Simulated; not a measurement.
**Lattice dynamics of Li2O (R-3m)**

Wanted: phonon frequencies of Li2O (R-3m) and what follows from them.

Main program and level: unnamed code; DFT PBE, scalar-relativistic, plane waves, PAW.

## (1) Starting point

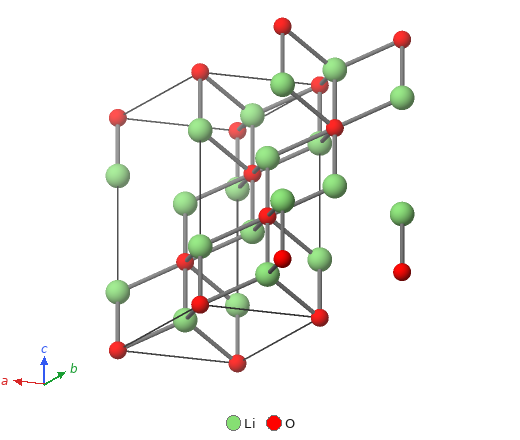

The cell as given, from a free direction (lithium green, oxygen red). 1×2×1 cells are drawn. This picture shows the conventional cell, with its axes. Some periodic images of atoms are drawn too.

As a file:

```cif
data_structure
_symmetry_space_group_name_H-M 'P 1'
_symmetry_Int_Tables_number 1
_cell_length_a 3.3817
_cell_length_b 3.3817
_cell_length_c 3.3817
_cell_angle_alpha 64.800
_cell_angle_beta 64.800
_cell_angle_gamma 64.800
_cell_volume 30.22
loop_
_atom_site_label
_atom_site_type_symbol
_atom_site_fract_x
_atom_site_fract_y
_atom_site_fract_z
_atom_site_occupancy
Li1 Li 0.25000 0.25000 0.25000 1
Li2 Li 0.75000 0.75000 0.75000 1
O3 O 0.00000 0.00000 0.00000 1
```

## (2) Rough relaxation

A rough relaxation comes first, because large forces or stress need no tight tolerances yet.

input.yaml

```yaml
crystal:
  lattice:
    - [1.812, 1.0461586878, 2.6566666667]
    - [-1.812, 1.0461586878, 2.6566666667]
    - [0.0, -2.0923173755, 2.6566666667]
  atoms:
    - { symbol: Li, position: [0.25, 0.25, 0.25] }
    - { symbol: Li, position: [0.75, 0.75, 0.75] }
    - { symbol: O, position: [0.0, 0.0, 0.0] }
kpoints:
  mp_grid: { grid: [6, 6, 6] }
hamiltonian:
  xc: pbe
scf:
  occupations: { method: gaussian, width: 0.1 }
output:
  forces: true
  stress: true
  eigenvalues: true
relax:
  adjacent_minimum: "off"
  f_tol: 0.05
  max_steps: 80
  cell: { stress_tol: 0.5 }
```

On the command line:

```
$ dft run input.yaml --threads 4 --pin off --max-ram 7168MiB --backend cpu --events-out ev --progress --plain --runs-dir out
```

Numbers of over 12 decimals in the logs are rounded to 6 here.

Output:

```text
The last accepted step is kept in <dir> (removed where the run ends without a failure and the disk answers)
Engine: dft, aarch64-unknown-linux-gnu
Pseudopotentials: kind: paw
Pseudopotential: Li, paw, valence charge 3, recommended cutoff 420 eV (normal), Li.paw
Pseudopotential: O, paw, valence charge 6, recommended cutoff 420 eV (normal), O.paw
Functional definition: PBE
  parameter kappa = 0.804
[...]
cell:  # Å, volume = 24.7263 Å³
    - [1.635000, 0.943967, 2.670135]
    - [-1.635000, 0.943967, 2.670135]
    - [0, -1.887935, 2.670135]
  atoms:
    - { symbol: Li, position: [0.250126, 0.250126, 0.250126] }
    - { symbol: Li, position: [0.749874, 0.749874, 0.749874] }
    - { symbol: O, position: [-2.902088625567895e-19, -2.9020886255678966e-19, -2.902088625677463e-19] }
[key lines of the parts left out:]
SCF converged after 7 iterations
Free energy (F): -979.862766 eV
Fermi energy:    5.401035 eV
P = ⅓ Tr σ = 0.0806 GPa (0.806 kbar)
```

Run time: 1.9 s. Hardware: 4 threads of Arm Neoverse V1, shared host; peak memory 0.28 GiB.

The steps of the relaxation:

```csv
step,energy less that of the first step (eV),largest force component (eV/Å),pressure (GPa),volume (Å³)
1,0.0000,0.1176,-10.06,30.22
2,-0.1576,0.1124,-6.80,27.93
3,-0.2590,0.0175,-0.32,24.99
4,-0.2609,0.0038,-0.07,24.89
5*,-0.2564,0.0034,-0.44,24.89
6,-0.2571,0.0070,0.10,24.73
7*,-0.2566,0.0070,0.08,24.73
```

Relaxation steps marked * repeat the geometry before them on a plane-wave basis chosen anew for their cell, so energy and pressure can jump there.

The run keeps the 12 symmetry operations that it works with, so distortions that break them were not tested.

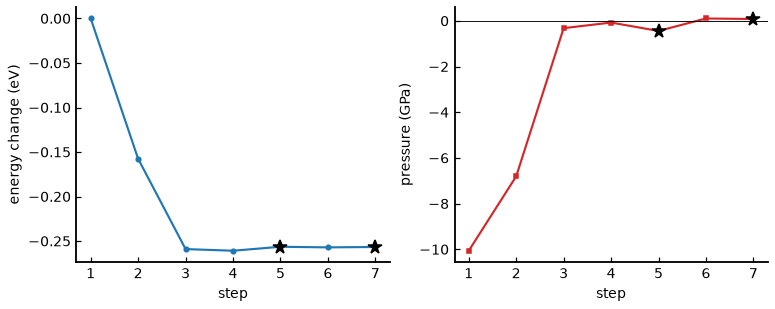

Energy and pressure along the relaxation. Stars mark steps on a basis chosen anew.

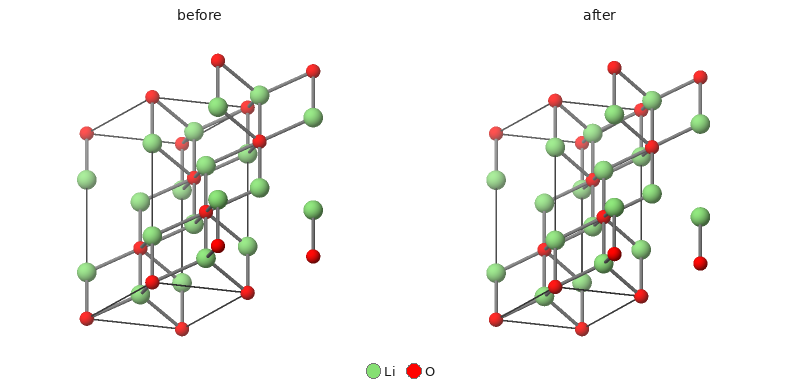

Before and after, at one scale.

```csv
cell as run,before,after,change
a (Å),3.382,3.270,-3.3 %
b (Å),3.382,3.270,-3.3 %
c (Å),3.382,3.270,-3.3 %
α (°),64.80,60.00,-7.4 %
β (°),64.80,60.00,-7.4 %
γ (°),64.80,60.00,-7.4 %
volume (Å³/atom),10.07,8.24,-18.2 %
```

Final coordinates:

```
Li O
1.0
     1.63500    0.94397    2.67014
    -1.63500    0.94397    2.67014
     0.00000   -1.88793    2.67014
Li O
2 1
Direct
  0.25013 0.25013 0.25013
  0.74987 0.74987 0.74987
  0.00000 0.00000 0.00000
```

A gap read on the k-mesh alone can miss the band edges.

This step gave:

```yaml
pressure: 0.08061 GPa
gap_on_the_k_mesh: 4.983 eV
volume_per_atom: 8.242 Å³
direct_gap_on_mesh: 5.240 eV
```

In this step the volume went from 10.07 to 8.24 Å³/atom.

## (3) Bringing the structure to rest

Harmonic phonons are second derivatives at a point where the forces vanish, and they are wanted at zero stress, so atoms and cell are relaxed first.

input.yaml

```yaml
crystal:
  lattice:
    - [1.6349995175, 0.9439674116, 2.6701353336]
    - [-1.6349995175, 0.9439674116, 2.6701353336]
    - [0.0, -1.8879348231, 2.6701353336]
  atoms:
    - { symbol: Li, position: [0.2501259821, 0.2501259821, 0.2501259821] }
    - { symbol: Li, position: [0.7498740179, 0.7498740179, 0.7498740179] }
    - { symbol: O, position: [0.0, 0.0, 0.0] }
kpoints:
  mp_grid: { grid: [8, 8, 8] }
hamiltonian:
  xc: pbe
scf:
  occupations: { method: gaussian, width: 0.02 }
output:
  forces: true
  stress: true
  eigenvalues: true
  write_density: true
  write_potential: true
  elf: true
  volumetric_format: npy
relax:
  adjacent_minimum: "off"
  f_tol: 0.005
  max_steps: 80
  cell: { stress_tol: 0.05 }
```

Output:

```text
[...]
Crystal: 3 atoms, lattice volume = 24.726 Å³
Basis set: ecut = 420 eV, 531 PW (Γ), exchange–correlation on 48×48×48 points (8 copies of the dense FFT grid, shifted against one another)
Bands: 10, of which v1, the nominal top of the filled ones, is band 6 counted from 1 (5 counted from 0)
Symmetry: 12 space group operations
[...]
k-points: 65 of 512
[...]
SCF iter   1: F=—  HF=-979.862803 eV  |F-HF|=—  |Δ(HF+E_count)|=         —  Δρ=4.95e-4  dr2=1.02e-5  ethr=1.77e-3  ⟨swp⟩=5.9  Hψ=3714  notcnv=0
[...]
SCF iter   6: F=-979.862807 eV  HF=-979.862807 eV  |F-HF|=1.29e-9  |Δ(HF+E_count)|=   2.91e-9  Δρ=2.90e-6  dr2=1.66e-9  ethr=1.36e-10  ⟨swp⟩=4.1  Hψ=2637  notcnv=0
SCF 1 converged in 6 iterations: F = -979.862807 eV  dr2 = 1.66e-9
[...]
relax step   1: F+E_penalty+E_count = -979.86280677 eV  Δ(F+E_penalty+E_count) = +0.000e0 eV  max|allowed force component| = 6.956e-3 eV/Å  Δτ_max = 0.0000 Å  P = +0.080 GPa  Ω = 24.726 Å³  (6 SCF iters, dr2 threshold 1.00e-7 eV, accepted)
Crystal: 3 atoms, lattice volume = 24.734 Å³
[...]
SCF iter   6: F=-979.862791 eV  HF=-979.862791 eV  |F-HF|=2.27e-13  |Δ(HF+E_count)|=  1.14e-12  Δρ=3.51e-8  dr2=1.72e-13  ethr=1.00e-12  ⟨swp⟩=3.0  Hψ=2312  notcnv=0
SCF 2 converged in 6 iterations: F = -979.862791 eV  dr2 = 1.72e-13
relax step   2: F+E_penalty+E_count = -979.86279076 eV  Δ(F+E_penalty+E_count) = +1.601e-5 eV  max|allowed force component| = 4.169e-3 eV/Å  Δτ_max = 0.0004 Å  P = +0.053 GPa  Ω = 24.734 Å³  energy of the carried Pulay correction = -2.336e-5 eV  (6 SCF iters, accepted)
Crystal: 3 atoms, lattice volume = 24.750 Å³
[...]
SCF iter   6: F=-979.862748 eV  HF=-979.862748 eV  |F-HF|=1.14e-13  |Δ(HF+E_count)|=  1.14e-12  Δρ=2.12e-8  dr2=5.43e-14  ethr=1.00e-12  ⟨swp⟩=3.0  Hψ=2302  notcnv=0
SCF 3 converged in 6 iterations: F = -979.862748 eV  dr2 = 5.43e-14
relax step   3: F+E_penalty+E_count = -979.86274805 eV  Δ(F+E_penalty+E_count) = +4.271e-5 eV  max|allowed force component| = 6.805e-4 eV/Å  Δτ_max = 0.0005 Å  P = -0.002 GPa  Ω = 24.750 Å³  energy of the carried Pulay correction = -7.125e-5 eV  (6 SCF iters, accepted)
[...]
SCF iter   1: F=—  HF=-979.862741 eV  |F-HF|=—  |Δ(HF+E_count)|=         —  Δρ=7.80e-6  dr2=9.09e-9  ethr=4.35e-7  ⟨swp⟩=2.0  Hψ=5123  notcnv=0
eigensolver tolerance schedule: the retry pair's looser diagonalisation over-reported the residual by 5743.53 of it (diagonalisation noise at 4.17 of the residual, at the tolerance the schedule requests for it); recorded, not acted on — ethr = c·dr2/N_el stays at c = 1.0e-1
[...]
SCF iter   2: F=—  HF=-979.862748 eV  |F-HF|=—  |Δ(HF+E_count)|=   7.32e-6  Δρ=5.44e-6  dr2=4.73e-9  ethr=7.58e-11  ⟨swp⟩=2.0  Hψ=1040  notcnv=0
[...]
SCF iter   7: F=-979.862748 eV  HF=-979.862748 eV  |F-HF|=3.41e-13  |Δ(HF+E_count)|=  1.67e-11  Δρ=2.10e-7  dr2=6.36e-12  ethr=1.00e-12  ⟨swp⟩=4.0  Hψ=2081  notcnv=0
SCF 4 converged in 7 iterations: F = -979.862748 eV  dr2 = 6.36e-12
relax step   4: F+E_penalty+E_count = -979.86274805 eV  Δ(F+E_penalty+E_count) = +3.638e-12 eV  max|allowed force component| = 6.805e-4 eV/Å  Δτ_max = 0.0000 Å  P = +0.002 GPa  Ω = 24.750 Å³  stress off target by 1.23e-2 GPa  SCF on the basis re-selected at this cell (its energy is not comparable with the rows above)  (7 SCF iters)
[...]
SCF converged after 7 iterations
Free energy (F): -979.862748 eV
[...]
Internal energy: -979.862748 eV  (E = F + TS)
E sigma→0 (E₀):  -979.862748 eV
Fermi energy:    5.393102 eV
[...]
--- Forces (eV/Å), atoms counted from 1 ---
  atom   1  Li     0.00000000    -0.00000000    -0.00068046
  atom   2  Li     0.00000000     0.00000000     0.00068046
  atom   3  O     -0.00000000     0.00000000    -0.00000000
  max |Σ_I F_I| component: 2.31e-17 eV/Å
--- Stress (GPa, compression-positive) ---
        0.009447       0.000000       0.000000
        0.000000       0.009447      -0.000000
        0.000000      -0.000000      -0.012348
  P = ⅓ Tr σ = 0.0022 GPa (0.022 kbar)
--- Band table (eV; the first three rows and the last of 65) ---
[...]
--- Relaxed structure (3 steps of the walk, 3 accepted, 1 SCFs on fresh bases) ---
[...]
cell:  # Å, volume = 24.7502 Å³
    - [1.635459, 0.944232, 2.671219]
    - [-1.635459, 0.944232, 2.671219]
    - [0, -1.888465, 2.671219]
  atoms:
    - { symbol: Li, position: [0.250012, 0.250012, 0.250012] }
    - { symbol: Li, position: [0.749988, 0.749988, 0.749988] }
    - { symbol: O, position: [0, 0, 0] }
```

Wall time 1.7 s (4 threads); peak memory 0.3 GiB; 5.5 s of CPU time.

Little changed from the start: no atom moved by 0.005 Å and no cell edge by 0.1 %.

This step gave:

```yaml
pressure: 0.002182 GPa
gap_on_the_k_mesh: 4.984 eV
volume_per_atom: 8.250 Å³
direct_gap_on_mesh: 5.235 eV
```

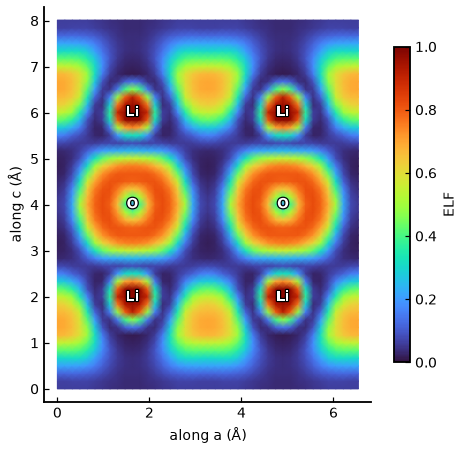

ELF in the ac plane of the conventional cell at fractional y = 0.000, with atoms of Li and O within 0.2 Å of it. It is the smooth field of the valence electrons, not physical close to the nuclei. The map starts off the cell's origin, so that atoms lie inside it.

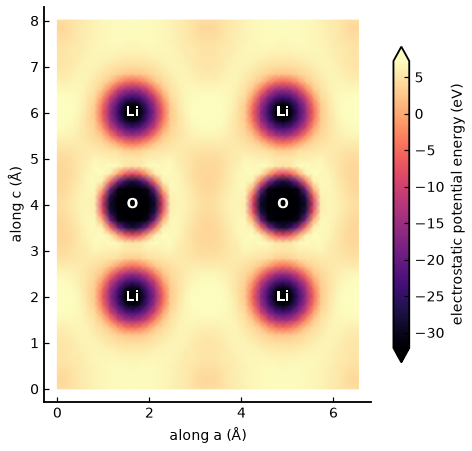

Electrostatic potential energy in the ac plane of the conventional cell at fractional y = 0.000, with atoms of Li and O within 0.2 Å of it. With pseudopotentials it is smooth inside the atoms' cores, unlike the true potential. The map starts off the cell's origin, so that atoms lie inside it.

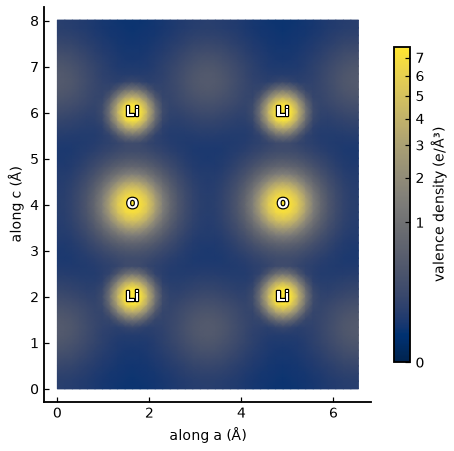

Valence density in the ac plane of the conventional cell at fractional y = 0.000, with atoms of Li and O within 0.2 Å of it. It is the smooth field of the valence electrons, not physical close to the nuclei. The map starts off the cell's origin, so that atoms lie inside it. The colour scale is stretched toward low values.

In this step the volume went from 8.24 to 8.25 Å³/atom.

## (4) Relaxing to small forces for the phonons

Phonons need a cell at rest on their own settings, so the relaxation is repeated with tight tolerances on forces and stress, using the mesh and the filling of the phonon run that follows.

input.yaml

```yaml
crystal:
  lattice:
    - [1.6354586153, 0.9442324718, 2.6712191767]
    - [-1.6354586153, 0.9442324718, 2.6712191767]
    - [0.0, -1.8884649435, 2.6712191767]
  atoms:
    - { symbol: Li, position: [0.2500123552, 0.2500123552, 0.2500123552] }
    - { symbol: Li, position: [0.7499876448, 0.7499876448, 0.7499876448] }
    - { symbol: O, position: [0.0, 0.0, 0.0] }
kpoints:
  mp_grid: { grid: [8, 8, 8] }
hamiltonian:
  xc: pbe
scf:
  occupations: { method: fixed }
output:
  forces: true
  stress: true
  eigenvalues: true
relax:
  adjacent_minimum: "off"
  f_tol: 0.001
  max_steps: 60
  cell: { stress_tol: 0.01 }
```

Output:

```text
[...]
Crystal: 3 atoms, lattice volume = 24.750 Å³
Basis set: ecut = 420 eV, 531 PW (Γ), exchange–correlation on 48×48×48 points (8 copies of the dense FFT grid, shifted against one another)
Bands: 10, of which v1, the nominal top of the filled ones, is band 6 counted from 1 (5 counted from 0)
Symmetry: 12 space group operations
[...]
k-points: 65 of 512
[...]
--- Band table (eV; the first three rows and the last of 65) ---
[...]
--- Relaxed structure (2 steps of the walk, 2 accepted, 1 SCFs on fresh bases) ---
[...]
cell:  # Å, volume = 24.7504 Å³
    - [1.635488, 0.944249, 2.671147]
    - [-1.635488, 0.944249, 2.671147]
    - [0, -1.888499, 2.671147]
  atoms:
    - { symbol: Li, position: [0.250012, 0.250012, 0.250012] }
    - { symbol: Li, position: [0.749988, 0.749988, 0.749988] }
    - { symbol: O, position: [0, 0, 0] }
[key lines of the parts left out:]
SCF converged after 7 iterations
Free energy (F): -979.862748 eV
Fermi energy:    2.901217 eV
P = ⅓ Tr σ = 0.0015 GPa (0.015 kbar)
```

Elapsed: 1.2 s, on 4 threads; peak memory 0.29 GiB; 3.9 s of CPU time.

Little changed from the start: no atom moved by 0.005 Å and no cell edge by 0.1 %.

This step gave:

```yaml
pressure: 0.001497 GPa
```

The largest force component left is 0.64 meV/Å and the pressure is 0.001 GPa, within the tolerances set. The cell now holds 8.25 Å³/atom. Within 0.01 Å the structure now has space group Fm-3m, not the R-3m of the start.

(Part 1 of 3 ends here.)

[Logs are printed without paths, hosts, clocks, repeated set-up lines and the standing remarks that a program may print on its own settings, such as how far it seeks lower states.]

[Hosts, paths, dates, database ids (printed as entryN), source tags and the programs' standing remarks are cut or masked in the printed files.]
